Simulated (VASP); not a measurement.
# Bands of LaIrGe₃ along high-symmetry lines

LaIrGe₃ in the tetragonal space group I4mm; a = 4.450 Å and c = 10.096 Å. The plot shows bands computed with rev-vdW-DF2 in VASP (7 × 7 × 7 k-points). Zero is the Fermi level.

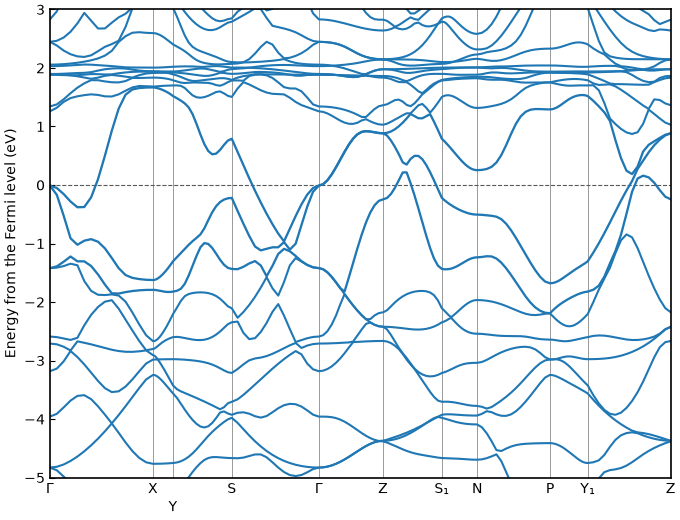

Three bands cross the Fermi level on these lines, so there is no gap. The lowest of them runs from −2.19 eV at P to 0.22 eV between Z and S₁ (about 40 % of the way from Z). Another, higher up, runs from −1.68 eV at P to 0.92 eV between Z and Γ (about 27 % of the way from Z). Spin–orbit coupling is left out; with Ir in the crystal it would split and shift some of these bands, gaps included.

Run time: 3.2 min on 4 MPI ranks of Intel Xeon Platinum 8259CL at 2.50GHz (Skylake/Cascade Lake), shared host (VASP, SCF and bands, rev-vdW-DF2, LaGe3Ir, 5 atoms, k-mesh 7×7×7, cutoff 410 eV).
